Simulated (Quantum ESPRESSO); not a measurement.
# Grüneisen parameters and expansion of PbS (Fm-3m)

Which modes of PbS drive its thermal expansion?

Method: DFT PBE, scalar-relativistic, plane waves, GBRV ultrasoft pseudopotentials, in Quantum ESPRESSO 7.5.

The database entry behind the starting cell differs from later determinations by our own check (about 0.1 % short), so it need not match the best structure at ambient conditions.

## (1) The starting structure

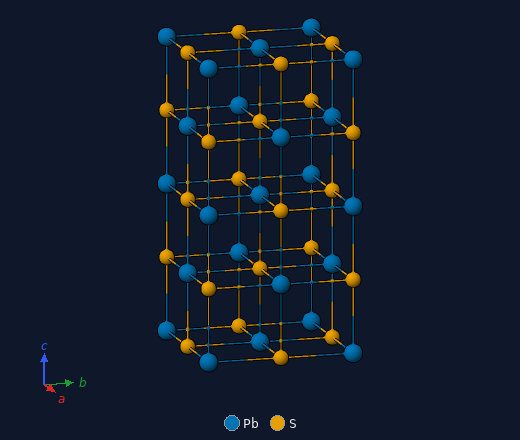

The starting structure, seen slightly off an axis (lead blue, sulfur orange). 1×1×2 cells are drawn. This picture shows the conventional cell, with its axes. Some periodic images of atoms are drawn too.

## (2) A first coarse run

Before spending time, one coarse run tells the gap and the pressure of the starting cell.

File probe.in:

```
 &control
    calculation='scf',
    prefix='x',
    outdir='./tmp',
    pseudo_dir='./pseudo',
    tprnfor=.true.,
    tstress=.true.,
    verbosity='high',
 /
 &system
    ibrav=0,
    nat=2,
    ntyp=2,
    ecutwfc=40.0,
    ecutrho=240.0,
    occupations='smearing',
    smearing='gaussian',
    degauss=0.01,
 /
 &electrons
    conv_thr=1.0d-07,
    mixing_beta=0.7,
    electron_maxstep=100,
 /
ATOMIC_SPECIES
 Pb    207.2000  Pb.upf
 S      32.0600  S.upf
CELL_PARAMETERS angstrom
     0.000000000    2.965750000    2.965750000
     2.965750000    0.000000000    2.965750000
     2.965750000    2.965750000    0.000000000
ATOMIC_POSITIONS crystal
 Pb     0.000000000   0.000000000   0.000000000
 S      0.500000000   0.500000000   0.500000000
K_POINTS automatic
 6 6 6 0 0 0
```

The run is started by

```sh
> OMP_NUM_THREADS=1 mpirun -n 4 pw.x -nk 4 -in probe.in > probe.out
```

The program printed:

```text
Program PWSCF v.7.5

     This program is part of the open-source Quantum ESPRESSO suite
     for quantum simulation of materials; please cite
         "P. Giannozzi et al., J. Phys.:Condens. Matter 21 395502 (2009);
         "P. Giannozzi et al., J. Phys.:Condens. Matter 29 465901 (2017);
         "P. Giannozzi et al., J. Chem. Phys. 152 154105 (2020);
     in publications or presentations arising from this work. More details at

     Message from routine setup:
     using ibrav=0 with symmetry is DISCOURAGED, use correct ibrav instead

     G-vector sticks info
     --------------------
     sticks:   dense  smooth     PW     G-vecs:    dense   smooth      PW
     Sum        1039     685    211                22219    12039    2085

     Using Slab Decomposition

     bravais-lattice index     =            0
     lattice parameter (alat)  =       7.9259  a.u.
     unit-cell volume          =     352.0710 (a.u.)^3
     number of atoms/cell      =            2
     number of atomic types    =            2
     number of electrons       =        20.00
     number of Kohn-Sham states=           14
     kinetic-energy cutoff     =      40.0000  Ry
     charge density cutoff     =     240.0000  Ry
     scf convergence threshold =      1.0E-07
     mixing beta               =       0.7000
     number of iterations used =            8  plain     mixing
     Exchange-correlation=  SLA  PW   PBX  PBC
                           (   1   4   3   4   0   0   0)

     celldm(1)=   7.925897  celldm(2)=   0.000000  celldm(3)=   0.000000
     celldm(4)=   0.000000  celldm(5)=   0.000000  celldm(6)=   0.000000

     crystal axes: (cart. coord. in units of alat)
               a(1) = (   0.000000   0.707107   0.707107 )
               a(2) = (   0.707107   0.000000   0.707107 )
               a(3) = (   0.707107   0.707107   0.000000 )

     reciprocal axes: (cart. coord. in units 2 pi/alat)
               b(1) = ( -0.707107  0.707107  0.707107 )
               b(2) = (  0.707107 -0.707107  0.707107 )
               b(3) = (  0.707107  0.707107 -0.707107 )

     PseudoPot. # 1 for Pb read from file:
     ./pseudo/Pb.upf
     Pseudo is Ultrasoft + core correction, Zval = 14.0
     Using radial grid of  899 points,  6 beta functions with:
                l(1) =   0
                l(2) =   0
                l(3) =   1
                l(4) =   1
                l(5) =   2
                l(6) =   2
     Q(r) pseudized with  6 coefficients,  rinner =    1.000   1.000   1.000
                                                       1.000   1.000

     PseudoPot. # 2 for S  read from file:
     ./pseudo/S.upf
     Pseudo is Ultrasoft + core correction, Zval =  6.0
     Using radial grid of  907 points,  6 beta functions with:
                l(1) =   0
                l(2) =   0
                l(3) =   1
                l(4) =   1
                l(5) =   2
                l(6) =   2
     Q(r) pseudized with  8 coefficients,  rinner =    1.300   1.300   1.300
                                                       1.300   1.300

     atomic species   valence    mass     pseudopotential
     Pb               14.00   207.20000     Pb( 1.00)
     S                 6.00    32.06000     S ( 1.00)

     48 Sym. Ops., with inversion, found

                                    s                        frac. trans.

      isym =  1     identity

 cryst.   s( 1) = (     1          0          0      )
                  (     0          1          0      )
                  (     0          0          1      )

 cart.    s( 1) = (  1.0000000 -0.0000000  0.0000000 )
                  ( -0.0000000  1.0000000  0.0000000 )
                  ( -0.0000000  0.0000000  1.0000000 )

      isym =  2     180 deg rotation - cart. axis [0,0,1]

 cryst.   s( 2) = (     0          1         -1      )
                  (     1          0         -1      )
                  (     0          0         -1      )

 cart.    s( 2) = ( -1.0000000  0.0000000  0.0000000 )
                  (  0.0000000 -1.0000000  0.0000000 )
                  (  0.0000000 -0.0000000  1.0000000 )

      isym =  3     180 deg rotation - cart. axis [0,1,0]

 cryst.   s( 3) = (     0         -1          1      )
                  (     0         -1          0      )
                  (     1         -1          0      )

 cart.    s( 3) = ( -1.0000000 -0.0000000 -0.0000000 )
                  (  0.0000000  1.0000000 -0.0000000 )
                  (  0.0000000  0.0000000 -1.0000000 )

      isym =  4     180 deg rotation - cart. axis [1,0,0]

 cryst.   s( 4) = (    -1          0          0      )
                  (    -1          0          1      )
                  (    -1          1          0      )

 cart.    s( 4) = (  1.0000000  0.0000000 -0.0000000 )
                  ( -0.0000000 -1.0000000 -0.0000000 )
                  ( -0.0000000 -0.0000000 -1.0000000 )

      isym =  5     180 deg rotation - cart. axis [1,1,0]

 cryst.   s( 5) = (    -1          0          1      )
[...]
cart.    s( 5) = ( -0.0000000  1.0000000 -0.0000000 )
[...]
isym =  6     180 deg rotation - cart. axis [1,-1,0]

 cryst.   s( 6) = (     0         -1          0      )
[...]
cart.    s( 6) = (  0.0000000 -1.0000000 -0.0000000 )
[...]
isym =  7      90 deg rotation - cart. axis [0,0,-1]

 cryst.   s( 7) = (     0          1          0      )
[...]
cart.    s( 7) = (  0.0000000  1.0000000  0.0000000 )
[...]
isym =  8      90 deg rotation - cart. axis [0,0,1]

 cryst.   s( 8) = (     1          0         -1      )
[...]
cart.    s( 8) = ( -0.0000000 -1.0000000  0.0000000 )
[...]
isym =  9     180 deg rotation - cart. axis [1,0,1]

 cryst.   s( 9) = (    -1          1          0      )
[...]
cart.    s( 9) = (  0.0000000  0.0000000  1.0000000 )
[...]
isym = 10     180 deg rotation - cart. axis [-1,0,1]

 cryst.   s(10) = (     0          0         -1      )
[...]
cart.    s(10) = ( -0.0000000  0.0000000 -1.0000000 )
[...]
isym = 11      90 deg rotation - cart. axis [0,1,0]

 cryst.   s(11) = (     0          0          1      )
[...]
cart.    s(11) = ( -0.0000000 -0.0000000  1.0000000 )
[...]
isym = 12      90 deg rotation - cart. axis [0,-1,0]

 cryst.   s(12) = (     1         -1          0      )
[...]
6.1191   7.5298  10.9765  13.4490  13.4490  14.0354

     occupation numbers
     1.0000   1.0000   1.0000   1.0000   1.0000   1.0000   1.0000   1.0000
     1.0000   1.0000   0.0000   0.0000   0.0000   0.0000

          k = 0.3536 0.1179-0.1179 (  1498 PWs)   bands (ev):

    -8.2309  -8.2039  -8.1874  -8.1714  -8.1573  -4.1626   0.9689   6.0007
     6.0446   7.2042  10.6720  12.3912  12.6853  14.5123

     occupation numbers
     1.0000   1.0000   1.0000   1.0000   1.0000   1.0000   1.0000   1.0000
     1.0000   1.0000   0.0000   0.0000   0.0000   0.0000

          k =-0.2357-0.4714 0.4714 (  1493 PWs)   bands (ev):

    -8.2405  -8.1995  -8.1922  -8.1644  -8.1481  -3.6329   0.0954   5.6688
     6.2753   7.2092  10.4182  11.5592  12.1221  15.9213

     occupation numbers
     1.0000   1.0000   1.0000   1.0000   1.0000   1.0000   1.0000   1.0000
     1.0000   1.0000   0.0000   0.0000   0.0000   0.0000

          k =-0.1179-0.3536 0.3536 (  1509 PWs)   bands (ev):

    -8.2263  -8.2035  -8.1890  -8.1622  -8.1615  -3.7783   0.2471   5.3490
     6.7554   7.9244   9.8406  10.9387  12.5122  16.7476

     occupation numbers
     1.0000   1.0000   1.0000   1.0000   1.0000   1.0000   1.0000   1.0000
     1.0000   1.0000   0.0000   0.0000   0.0000   0.0000

          k = 0.0000-0.2357 0.2357 (  1502 PWs)   bands (ev):

[...]
occupation numbers
[...]
k = 0.4714 0.0000-0.0000 (  1503 PWs)   bands (ev):

[...]
occupation numbers
[...]
k =-0.1179-0.5893 0.5893 (  1501 PWs)   bands (ev):

[...]
occupation numbers
[...]
k =-0.0000-0.4714 0.4714 (  1516 PWs)   bands (ev):

[...]
occupation numbers
[...]
k =-0.7071 0.0000 0.0000 (  1524 PWs)   bands (ev):

    -8.3355  -8.2246  -8.1553  -8.1385  -8.1385  -3.2959   1.4257   3.4337
[...]
occupation numbers
     1.0000   1.0000   1.0000   1.0000   1.0000   1.0000   1.0000   1.0000
[...]
k =-0.2357-0.4714 0.7071 (  1508 PWs)   bands (ev):

    -8.2599  -8.2002  -8.1869  -8.1580  -8.1549  -3.6777   0.6083   4.9843
[...]
occupation numbers
     1.0000   1.0000   1.0000   1.0000   1.0000   1.0000   1.0000   1.0000
     1.0000   1.0000   0.0000   0.0000   0.0000   0.0000

          k =-0.1179-0.3536 0.5893 (  1512 PWs)   bands (ev):

    -8.2707  -8.1926  -8.1779  -8.1770  -8.1456  -3.3819   0.3830   4.6639
     4.9153   7.5978  10.4967  12.7556  13.0837  16.6343

     occupation numbers
     1.0000   1.0000   1.0000   1.0000   1.0000   1.0000   1.0000   1.0000
     1.0000   1.0000   0.0000   0.0000   0.0000   0.0000

          k =-0.7071 0.2357 0.0000 (  1510 PWs)   bands (ev):

    -8.3039  -8.2040  -8.1720  -8.1610  -8.1385  -3.2670   0.8371   3.8002
     4.6593   6.8241  11.7916  12.8846  13.7275  15.4996

     occupation numbers
     1.0000   1.0000   1.0000   1.0000   1.0000   1.0000   1.0000   1.0000
     1.0000   1.0000   0.0000   0.0000   0.0000   0.0000

     the Fermi energy is     8.8106 ev

!    total energy              =    -188.33501634 Ry
     estimated scf accuracy    <       0.00000003 Ry
     smearing contrib. (-TS)   =      -0.00003308 Ry
     internal energy E=F+TS    =    -188.33498326 Ry

     The total energy is F=E-TS. E is the sum of the following terms:
     one-electron contribution =     -36.79128495 Ry
     hartree contribution      =      31.52475254 Ry
     xc contribution           =     -71.83880679 Ry
     ewald contribution        =    -111.22964406 Ry

     convergence has been achieved in   7 iterations

     negative rho (up, down):  1.602E-02 0.000E+00

     Forces acting on atoms (cartesian axes, Ry/au):

     atom    1 type  1   force =     0.00000000    0.00000000   -0.00000000
     atom    2 type  2   force =    -0.00000000   -0.00000000    0.00000000
     The non-local contrib.  to forces
     atom    1 type  1   force =    -0.00000000    0.00000000    0.00000000
     atom    2 type  2   force =    -0.00000000    0.00000000   -0.00000000
     The ionic contribution  to forces
     atom    1 type  1   force =     0.00000000    0.00000000    0.00000000
     atom    2 type  2   force =     0.00000000   -0.00000000    0.00000000
     The local contribution  to forces
     atom    1 type  1   force =     0.00000000   -0.00000000   -0.00000000
     atom    2 type  2   force =    -0.00000000   -0.00000000   -0.00000000
     The core correction contribution to forces
     atom    1 type  1   force =    -0.00000000   -0.00000000   -0.00000000
     atom    2 type  2   force =    -0.00000000    0.00000000   -0.00000000
     The Hubbard contrib.    to forces
     atom    1 type  1   force =     0.00000000    0.00000000    0.00000000
     atom    2 type  2   force =     0.00000000    0.00000000    0.00000000
     The SCF correction term to forces
     atom    1 type  1   force =    -0.00000000   -0.00000000    0.00000000
     atom    2 type  2   force =    -0.00000000    0.00000000   -0.00000000

     Total force =     0.000000     Total SCF correction =     0.000000

     Computing stress (Cartesian axis) and pressure

     negative rho (up, down):  1.602E-02 0.000E+00
          total   stress  (Ry/bohr**3)                   (kbar)     P=       21.08
   0.00014330   0.00000000   0.00000000           21.08        0.00        0.00
   0.00000000   0.00014330   0.00000000            0.00       21.08        0.00
   0.00000000   0.00000000   0.00014330            0.00        0.00       21.08

     kinetic stress (kbar)   9316.24      0.00     -0.00
                                0.00   9316.24     -0.00
                               -0.00     -0.00   9316.24

     local   stress (kbar)    610.63     -0.00     -0.00
                               -0.00    610.63      0.00
                               -0.00      0.00    610.63

     nonloc. stress (kbar)   5722.50     -0.00     -0.00
                               -0.00   5722.50     -0.00
                               -0.00     -0.00   5722.50

     hartree stress (kbar)   4390.64      0.00      0.00
                                0.00   4390.64     -0.00
                                0.00     -0.00   4390.64

     exc-cor stress (kbar)  17178.05      0.00     -0.00
                                0.00  17178.05     -0.00
                               -0.00     -0.00  17178.05

     corecor stress (kbar) -21705.36     -0.00     -0.00
                               -0.00 -21705.36     -0.00
                               -0.00     -0.00 -21705.36

     ewald   stress (kbar) -15491.62      0.00      0.00
                                0.00 -15491.62      0.00
                                0.00      0.00 -15491.62

     hubbard stress (kbar)      0.00      0.00      0.00
                                0.00      0.00      0.00
                                0.00      0.00      0.00

     DFT-D   stress (kbar)      0.00      0.00      0.00
[...]
XDM     stress (kbar)      0.00      0.00      0.00
[...]
dft-nl  stress (kbar)      0.00      0.00      0.00
                                0.00      0.00      0.00
                                0.00      0.00      0.00

     TS-vdW  stress (kbar)      0.00      0.00      0.00
                                0.00      0.00      0.00
                                0.00      0.00      0.00

     MDB     stress (kbar)      0.00      0.00      0.00
                                0.00      0.00      0.00
                                0.00      0.00      0.00

     3D-RISM stress (kbar)      0.00      0.00      0.00
                                0.00      0.00      0.00
                                0.00      0.00      0.00

     Writing all to output data dir ./tmp/x.save/ :
     XML data file, charge density, pseudopotentials, collected wavefunctions

   JOB DONE.
```

The job ended after 2.8 s (4 MPI ranks of Arm Neoverse V1, shared host; 11 s of CPU time).

This step gave:

```yaml
volume_per_atom: 26.09 Å³
pressure: 2.108 GPa
gap_on_the_k_mesh: 0.3694 eV
```

The start is under 2.1 GPa at this level and looks like an insulator or semiconductor on this mesh.

(Part 1 of 8 ends here.)

[Logs are printed without paths, hosts, clocks, repeated set-up lines and the standing remarks that a program may print on its own settings, such as how far it seeks lower states.]

[Hosts, paths, dates, database ids (printed as entryN), source tags and the programs' standing remarks are cut or masked in the printed files.]

[A step with changed settings may run another functional than the one named; its input shows which.]

[Pressures of single members of a volume series are the stress at the run's cutoff; with an incomplete basis they can lie off −dE/dV of the same runs, and they are not shown converged.]
